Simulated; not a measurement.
# Ta₃N₅: reflectivity and absorption

Ta₃N₅, orthorhombic, space group Cmcm (No. 63); a = 3.886 Å, b = 10.212 Å and c = 10.262 Å. The run used r²SCAN, from independent transitions between the bands, on a mesh of 6 × 6 × 2 k-points with the bands interpolated in between, with Gaussian lines of 0.17 eV full width. The curves follow from the dielectric function for the field along the crystal's 10.21 Å period.

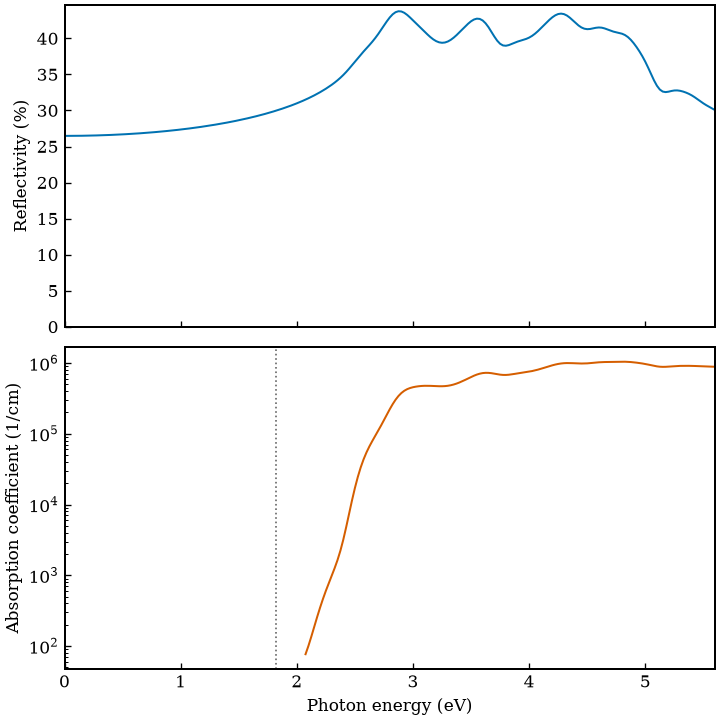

At normal incidence a surface in air reflects 27.4 % of light of 1.0 eV. The dotted line marks the smallest vertical gap, 1.82 eV. The absorption curve is drawn from 2.1 eV on, since nearer the gap the width of the lines shapes it. At 3.0 eV the coefficient is 460000 per cm, so the intensity falls to 1/e within 22.0 nm.

Excitons are missing, so measured absorption is stronger near its onset. Local fields are left out too. The smallest gap of all, 1.56 eV, is indirect; the weak absorption that sets in there needs phonons and is missing here. Two errors of the gap work against each other: r²SCAN as a rule makes it too small, and leaving out spin–orbit coupling, which is sizeable for Ta, as a rule makes it too large.

Unless a measurement is named, the values are calculated.

The run (SCF, optical response and bands, r2SCAN, Ta3N5, 16 atoms, k-mesh 5×5×2, cutoff 500 eV, dense mesh 6×6×2) took 3.2 min on 8 threads of Arm Neoverse V1, shared host.
